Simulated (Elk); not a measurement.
# Reflectivity of SiC

Moissanite 3C (SiC) in the cubic space group F4̄3m, a = 4.358 Å. Elk computed the response with PBEsol, for independent particles, on a mesh of 18 × 18 × 18 k-points, with Lorentzian lines of 0.20 eV full width, widened afterwards by a Gaussian of 0.42 eV to dampen the ripples of the k-mesh. The curve follows from the dielectric function.

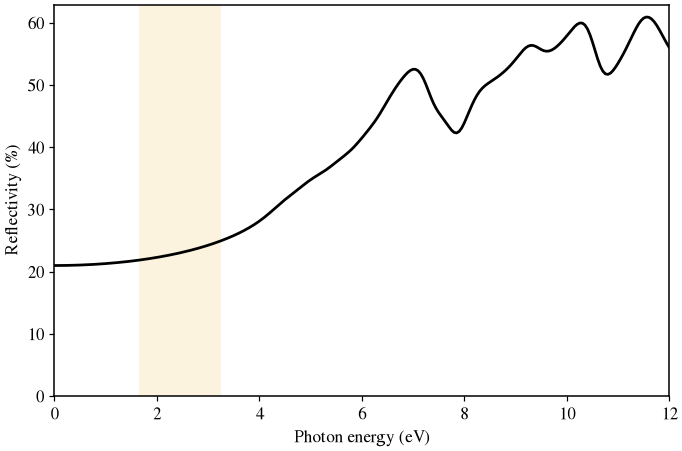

At normal incidence a surface in air reflects 22.3 % of light of 2.0 eV. Visible light is shaded.

Weak waves in the curves can still stem from the k-mesh. Excitons, which would raise the index near the gap, are left out. Local fields are left out too. The smallest gap of all, 1.25 eV on the mesh, is indirect; the weak absorption that sets in there needs phonons and is missing here. Since PBEsol tends to underestimate gaps, a measured index is probably lower.

Measured cost of this study's runs, whether or not they are used above (Elk, PBEsol, LAPW, SiC, 2 atoms, k-mesh 18×18×18), all on 4 threads of Intel Xeon 6975P-C (Granite Rapids), shared host:

| run | wall time |
| --- | --- |
| SCF | 17 s |
| independent-particle spectrum | 5.9 s |

Each time is that of one step. Some steps read the files of earlier runs, which need not all be listed here.
